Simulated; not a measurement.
# Ge_Al (−1) in a 72-atom cell of AlN (P6_3mc), part 2 of 2

How does the lattice of AlN (P6_3mc) respond to Ge_Al at charge −1, and which states lie at the filling edge? The model is a cell of 72 host atoms with 1 Al taken out and 1 Ge put in.

Plane-wave PAW DFT, r2SCAN and HSE06; relaxation and single points of a defect supercell at fixed charge in a uniform background.

So far. Step 2 (Geometry, r2SCAN): Among the bonds that opened: N40–Ge34 1.90 to 2.71 Å.

## (3) Geometry, HSE06

Level of this step: plane-wave PAW DFT, HSE06; relaxation of all atoms of a supercell at fixed charge in a uniform background; PAW set soft_1.

A change of functional changes the forces, most of all where a carrier localises, so the structure is relaxed again under HSE06.

File qm1.hrelax/input.yaml:

```yaml
crystal:
  checkpoint: "../qm1.relax.run"
  host: checkpoint
total_charge: -1
basis:
  ecutwfc: 420
  xc_grid: 2
hamiltonian:
  xc: hse06
  pseudopotentials: { kind: paw, paw: { folder: soft_1 } }
kpoints:
  mp_grid: { grid: [1, 1, 1], shift: [0.25, 0.25, 0.25] }
scf:
  occupations: { method: fixed }
  max_iter: 60
output:
  forces: true
  charged_corrections:
    epsilon: [4.49, 4.49, 4.72]
    static_epsilon: [8.15, 8.15, 9.65]
    defect_position: [0.444444, 0.555556, 0.499602]
relax:
  f_tol: 0.03
  max_steps: 40
  escape_saddle: false
checkpoint:
  write: "../qm1.hrelax.run"
  compress: false
  write_wavefunctions: true
  write_every: 100000
```

On the command line:

```bash
$ dft run input.yaml --threads 8 --pin off --max-ram 18841MiB --backend cpu --events-out ev --progress --plain --runs-dir out
```

Numbers of over 12 decimals in the logs are rounded to 6 here.

The program printed:

```text
[...]
Warning: kpoints.mp_grid.shift: disabling space-group detection — at a shift other than 0 and half a step a hybrid functional's run that is held to the crystal's symmetry can end above its lowest state, and by default nothing tells of it, so the full k-mesh [...]
crystal.checkpoint: the structure is that of <dir>, a `relax` run, at its step 12: its result, under r2scan at a charge of -1 e; 72 atoms read, 0 with a starting moment; this deck's functional is hse06; no density is read with it (checkpoint.read); [...]
exact exchange: scf.exx.singularity resolves to wigner_seitz, which cuts the screened interaction at the faces of the exchange supercell's Wigner-Seitz cell, so that each pair interacts once, at the shortest of its separations (the periodic images that this [...]
[...]
davidson cushion auto → on  (no smearing: the cushion is to keep the highest requested band from converging to the state above it; pin scf.eigensolver.cushion to override)
Crystal: 72 atoms, lattice volume = 748.907 Å³
Basis set: ecut = 420 eV, 14685 PW (Γ), exchange–correlation on 128×128×144 points (8 copies of the dense FFT grid, shifted against one another)
Bands: 222, of which v1, the nominal top of the filled ones, is band 150 counted from 1 (149 counted from 0)
Symmetry: 1 space group operations
k-points: 1
[...]
SCF iter   1: F=—  HF=-37065.016966 eV  |F-HF|=—  |Δ(HF+E_count)|=         —  Δρ=1.36e-1  dr2=1.67e2  ethr=1.00e-1  ⟨swp⟩=5.0  Hψ=849  notcnv=0
[...]
SCF iter  12: F=-37015.822645 eV  HF=-37015.822645 eV  |F-HF|=2.99e-8  |Δ(HF+E_count)|=   8.64e-8  Δρ=3.49e-6  dr2=8.24e-8  ethr=1.02e-10  ⟨swp⟩=4.0  Hψ=566  notcnv=0
SCF 1 converged in 12 iterations: F = -37015.822645 eV  dr2 = 8.24e-8
[...]
Exchange kernel: α = 0.2500, screened, ω = 0.2079 Å⁻¹, Wigner–Seitz truncation, v(0) = 858.6100 eV·Å³, q-mesh 1×1×1, nearest image of the exchange supercell L = 9.32 Å, pair-density grid 45×45×48, without the augmentation charges, whose exchange is taken in [...]
Frozen-core exchange: fock
[...]
SCF iter   7: F=-37033.101307 eV  HF=-37033.101318 eV  |F-HF|=1.08e-5  |Δ(HF+E_count)|=   9.38e-5  Δρ=3.75e-5  dr2=1.78e-5  ethr=3.30e-8  ⟨swp⟩=4.0  Hψ=741  notcnv=0
SCF 2 stopped early in 7 iterations: F = -37033.101307 eV  dr2 = 1.78e-5
  Residual-converged pass: ⟨swp⟩=4.0  Hψ=568  notcnv=0  max |occ|·‖R‖ = 3.3e-6 eV (tolerance 6.7e-6 eV)  dr2=1.80e-5  dr2_onsite=1.73e-6  max |Δocc| = 0.0e0
hybrid outer 1: dexx = +1.080e-1 eV, tail = 9.29e-5 eV
SCF iter   1: F=—  HF=-37033.100801 eV  |F-HF|=—  |Δ(HF+E_count)|=         —  Δρ=2.50e-5  dr2=2.85e-6  ethr=1.55e-7  ⟨swp⟩=6.0  Hψ=543  notcnv=0
[...]
SCF iter   3: F=-37033.100802 eV  HF=-37033.100802 eV  |F-HF|=2.79e-8  |Δ(HF+E_count)|=   1.23e-7  Δρ=5.11e-6  dr2=9.92e-8  ethr=2.95e-10  ⟨swp⟩=5.0  Hψ=572  notcnv=0
SCF 3 converged in 3 iterations: F = -37033.100802 eV  dr2 = 9.92e-8
[...]
hybrid outer 2: dexx = +1.372e-6 eV, tail = 2.31e-7 eV, Δε = 1.36e-3 eV (about 8.62e-5 eV left of the loop's levels), ΔF = 1.50e-2 eV/Å (tail 1.92e-3)
relax step   1: F+E_penalty+E_count = -37033.10080206 eV  Δ(F+E_penalty+E_count) = +0.000e0 eV  max|allowed force component| = 1.028e-1 eV/Å  Δτ_max = 0.0000 Å  (22 SCF iters, accepted)
[...]
relax step   2: F+E_penalty+E_count = -37033.10189440 eV  Δ(F+E_penalty+E_count) = -1.092e-3 eV  max|allowed force component| = 5.988e-2 eV/Å  Δτ_max = 0.0035 Å  (10 SCF iters, accepted)
[...]
relax step   3: F+E_penalty+E_count = -37033.10257645 eV  Δ(F+E_penalty+E_count) = -6.821e-4 eV  max|allowed force component| = 2.422e-2 eV/Å  Δτ_max = 0.0064 Å  (11 SCF iters, accepted)
hybrid SCF converged: 2 outer / 11 inner (+0 warm-up), last move |dexx| = 1.17e-7 eV, tail = 4.06e-8 eV
Stability not checked: this state was not tested for a lower state beside it, because the functional holds exact exchange (a hybrid, or Hartree-Fock), whose exchange loop this test does not read (fock_operator; see scf.lower_state_search)
Free energy (F): -37033.102576 eV
[...]
Internal energy: -37033.102576 eV  (E = F + TS)
E sigma→0 (E₀):  -37033.102576 eV
Fermi energy:    9.320591 eV
[...]
--- Forces (eV/Å), atoms counted from 1 ---
  atom   1  Al     0.00007608     0.00046903    -0.00042268
  atom   2  Al     0.00004360    -0.00016936    -0.00164644
  [... 8 atoms left out ...]
  atom  11  N     -0.00932471    -0.00452335    -0.00023389
  [... 14 atoms left out ...]
  atom  26  Al     0.00016994    -0.00004157    -0.00157170
  [... 7 atoms left out ...]
  atom  34  Ge    -0.00114800    -0.00075264    -0.01451182
  atom  35  N      0.01048834    -0.00494459     0.00034995
  [... 4 atoms left out ...]
  atom  40  N      0.00064524     0.00117508     0.02420854
  [... 1 atom left out ...]
  atom  42  Al     0.00020154     0.00021764    -0.00141591
  atom  43  N      0.00028787     0.01011285     0.00190166
  [... 14 atoms left out ...]
  atom  58  Al     0.00004554    -0.00036856    -0.00218355
  [... 7 atoms left out ...]
  atom  66  Al    -0.00011356     0.00044014    -0.00195577
  [... 6 atoms left out ...]
  max |Σ_I F_I| component: 5.62e-4 eV/Å
[...]
--- Band table (eV) ---
[...]
guard bands above this table: 21 of the run's 222 bands. The solve was not asked for them (output.publish_guard_bands: true or output.eigenvalues: true publishes all)
--- Relaxed structure (3 steps of the walk, 3 accepted, 0 SCFs on fresh bases) ---
  F+E_penalty+E_count = -37033.10257645 eV   max|allowed force component| = 2.422e-2 eV/Å
  atoms:
    - { symbol: Al, position: [0.221633, 0.110086, 0.250346] }
    - { symbol: Al, position: [0.112153, 0.224420, 0.497957] }
    [... 8 atoms left out ...]
    - { symbol: N, position: [0.214732, 0.440802, 0.426022] }
    [... 14 atoms left out ...]
    - { symbol: Al, position: [0.445416, 0.224688, 0.497756] }
    [... 7 atoms left out ...]
    - { symbol: Ge, position: [0.443679, 0.555720, 0.504158] }
    - { symbol: N, position: [0.558288, 0.441509, 0.426534] }
    [... 4 atoms left out ...]
    - { symbol: N, position: [0.444558, 0.555252, 0.777133] }
    [... 1 atom left out ...]
    - { symbol: Al, position: [0.445514, 0.887683, 0.497718] }
    - { symbol: N, position: [0.558851, 0.784788, 0.426160] }
    [... 14 atoms left out ...]
    - { symbol: Al, position: [0.775094, 0.554339, 0.497723] }
    [... 7 atoms left out ...]
    - { symbol: Al, position: [0.775323, 0.887566, 0.497959] }
    [... 6 atoms left out ...]
```

The job ended after 3.5 min (8 threads of Arm Neoverse V1, shared host; peak memory 2 GiB; 27 min of CPU time).

Relaxation path:

| step | energy less that of the first step (eV) | largest force component (eV/Å) |
| --- | --- | --- |
| 1 | 0.0000 | 0.1028 |
| 2 | -0.0011 | 0.0599 |
| 3 | -0.0018 | 0.0242 |

The largest force component ends at 0.0242 eV/Å, within the tolerance of 0.03 eV/Å. The energy fell by 0.00 eV.

Neighbours of Ge34 at the end:

| atom | distance (Å) |
| --- | --- |
| N35 | 2.002 |
| N11 | 2.005 |
| N43 | 2.005 |
| N40 | 2.718 |
| Al10 | 3.084 |
| Al42 | 3.086 |
| Al2 | 3.089 |
| Al66 | 3.092 |
| Al26 | 3.094 |
| Al58 | 3.096 |
| Al13 | 3.127 |
| Al45 | 3.129 |
| Al37 | 3.136 |

## (4) Single point on the relaxed structure

This run also reports how far each state near the gap is spread.

File qm1.hyb/input.yaml:

```yaml
crystal:
  checkpoint: "../qm1.hrelax.run"
  host: checkpoint
total_charge: -1
basis:
  ecutwfc: 420
  xc_grid: 2
hamiltonian:
  xc: hse06
  pseudopotentials: { kind: paw, paw: { folder: soft_1 } }
kpoints:
  mp_grid: { grid: [1, 1, 1], shift: [0.25, 0.25, 0.25] }
scf:
  occupations: { method: fixed }
  max_iter: 60
output:
  forces: true
  charged_corrections:
    epsilon: [4.49, 4.49, 4.72]
    static_epsilon: [8.15, 8.15, 9.65]
    defect_position: [0.444444, 0.555556, 0.499602]
  eigenvalues: true
  eigenstates: { localisation: true }
  populations: true
checkpoint:
  read: "../qm1.hrelax.run"
  write: "../qm1.hyb.run"
  compress: false
  write_wavefunctions: false
  write_every: 100000
```

The program printed:

```text
[...]
Crystal: 72 atoms, lattice volume = 748.907 Å³
Basis set: ecut = 420 eV, 14685 PW (Γ), exchange–correlation on 128×128×144 points (8 copies of the dense FFT grid, shifted against one another)
Bands: 222, of which v1, the nominal top of the filled ones, is band 150 counted from 1 (149 counted from 0)
Symmetry: 1 space group operations
k-points: 1
[...]
Stability of the state it starts from, as read at its close in the unpolarized treatment: not read, because the functional holds exact exchange (a hybrid, or Hartree-Fock), whose exchange loop this test does not read (fock_operator)
[...]
Frozen-core exchange: fock
[...]
SCF iter   2: F=-37033.102576 eV  HF=-37033.102576 eV  |F-HF|=3.73e-9  |Δ(HF+E_count)|=   4.75e-9  Δρ=9.24e-7  dr2=5.42e-9  ethr=6.14e-12  ⟨swp⟩=4.0  Hψ=621  notcnv=0
SCF 1 converged in 2 iterations: F = -37033.102576 eV  dr2 = 5.42e-9
[...]
[... 1 atom left out ...]
  atom  42  Al     0.00019590     0.00022461    -0.00138717
  atom  43  N      0.00029284     0.00998002     0.00197510
  [... 14 atoms left out ...]
  atom  58  Al     0.00005494    -0.00036718    -0.00215678
  [... 7 atoms left out ...]
  atom  66  Al    -0.00010764     0.00044911    -0.00192879
  [... 6 atoms left out ...]
  max |Σ_I F_I| component: 6.22e-5 eV/Å
[...]
F Makov-Payne    = n/a  (the rows are of the electrons' constant alone; dft place-levels tells what screens the charge)
[...]
--- Band table (eV) ---
[...]
--- Löwdin populations: 72 sites ---
  site symbol       q [e]
     0     Al      1.8905
     1     Al      1.9034
  [... 8 atoms left out ...]
    10      N      5.9712
  [... 14 atoms left out ...]
    25     Al      1.8999
  [... 7 atoms left out ...]
    33     Ge     13.4016
    34      N      5.9712
  [... 4 atoms left out ...]
    39      N      6.1024
  [... 1 atom left out ...]
    41     Al      1.9001
    42      N      5.9708
  [... 14 atoms left out ...]
    57     Al      1.8999
  [... 7 atoms left out ...]
    65     Al      1.9032
  [... 6 atoms left out ...]
  spilling = 0.008230 (of n_electrons = 300.000000)
[key lines of the parts left out:]
Free energy (F): -37033.102576 eV
Fermi energy:    9.320592 eV
```

Run time: 58 s. Hardware: 8 threads; peak memory 2.1 GiB.

In the SCF lines HF is the Harris–Foulkes energy and dr2 the Hartree energy of the density residual, in eV; the loop may stop once dr2 is under the threshold and the program's other checks hold. Hψ counts applications of the Hamiltonian.

From eigenstates.tsv, first k-point; energies on the run's zero. The participation number counts the atoms that a state is spread over, of 72; bands count from 0.

| spin | band | energy (eV) | occupation | participation | largest share on | share |
| --- | --- | --- | --- | --- | --- | --- |
| both | 144 | 5.985 | 2.00 | 36.6 | N39 | 0.08 |
| both | 145 | 6.134 | 2.00 | 15.8 | N40 | 0.15 |
| both | 146 | 6.235 | 2.00 | 11.7 | N36 | 0.24 |
| both | 147 | 6.272 | 2.00 | 10.9 | N40 | 0.21 |
| both | 148 | 6.527 | 2.00 | 12.1 | N40 | 0.22 |
| both | 149 | 9.321 | 2.00 | 5.9 | Ge34 | 0.32 |
| both | 150 | 12.512 | 0.00 | 19.6 | Ge34 | 0.18 |
| both | 151 | 12.679 | 0.00 | 19.1 | Ge34 | 0.18 |
| both | 152 | 13.075 | 0.00 | 57.4 | Ge34 | 0.04 |
| both | 153 | 13.174 | 0.00 | 64.8 | Ge34 | 0.03 |
| both | 154 | 13.293 | 0.00 | 63.3 | Al18 | 0.03 |

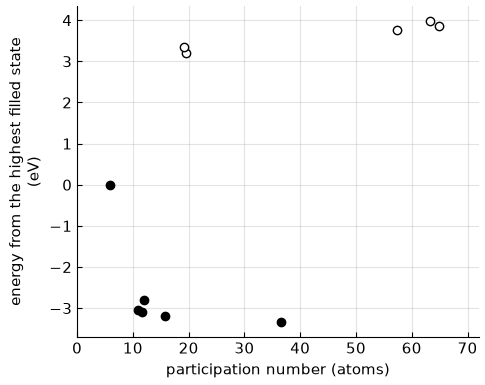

States next to the filling edge at the first k-point: energy against spread. Filled marks are occupied, open marks empty.

Under HSE06 at one point at (¼, ¼, ¼), the highest filled state is spread over 6 of 72 atoms, and the lowest empty one, 3.19 eV above it, is spread over 20 of 72 atoms.

Löwdin populations of the atoms near the centre, and their excess over far atoms of the same element, which can also hold differences between inequivalent host sites (the log counts sites from 0):

| atom | distance from the centre (Å) | electrons | excess |
| --- | --- | --- | --- |
| Ge34 | 0.05 | 13.402 | - |
| N35 | 1.98 | 5.971 | -0.086 |
| N43 | 1.99 | 5.971 | -0.087 |
| N11 | 1.99 | 5.971 | -0.086 |
| N40 | 2.76 | 6.102 | 0.045 |
| Al58 | 3.09 | 1.900 | 0.007 |
| Al26 | 3.09 | 1.900 | 0.007 |
| Al66 | 3.09 | 1.903 | 0.010 |

## (5) Summary of results

```yaml
charge: −1
total_moment: none, the run has no spin polarisation
energy_gained_in_the_first_finished_relaxation_of_this_state_as_set_up: 4.52 eV, from the randomly displaced start
largest_displacement_from_the_ideal_sites_hse06: 0.86 Å, counted against the far atoms
neighbours_of_ge34_hse06: N 2.00, N 2.00, N 2.01, N 2.72, Al 3.08, Al 3.09, Al 3.09, Al 3.09, Al 3.09, Al 3.10, Al 3.13, Al 3.13, Al 3.14 Å
move_of_ge34_off_its_site: 0.04 Å
highest_filled_state_at_the_first_k_point: spread over 6 of 72 atoms
lowest_empty_state_at_the_first_k_point: 3.19 eV above it, spread over 20 of 72 atoms
```

**Reading.** At charge −1 the cell relaxes by 4.52 eV from its start (a figure that depends in part on that start) in its first finished relaxation; after the last one (HSE06) atoms stand up to 0.86 Å from the ideal sites; at the first k-point the highest filled state is spread over 6 of 72 atoms and the lowest empty one lies 3.19 eV above it. The energy fell by 4.523 eV from the randomly displaced start; against the sites as typed, N40 ends farthest off, by 0.85 Å, once the mean shift is taken out. Under HSE06, first to last step the energy falls by 0.002 eV; the largest move, 0.010 Å, is that of N43. Limits: one k-point off the zone centre stands for the whole zone.

[Logs are printed without paths, hosts, clocks, repeated set-up lines and the standing remarks that a program may print on its own settings, such as how far it seeks lower states.]

[Hosts, paths, dates, database ids (printed as entryN), source tags and the programs' standing remarks are cut or masked in the printed files.]

[A defect's name tells the site on which it was built; relaxed atoms can leave that site.]

[For some hosts the program warned that the k-mesh of the response run may be too coarse for force constants and the static dielectric constant; such warnings are not shown here.]
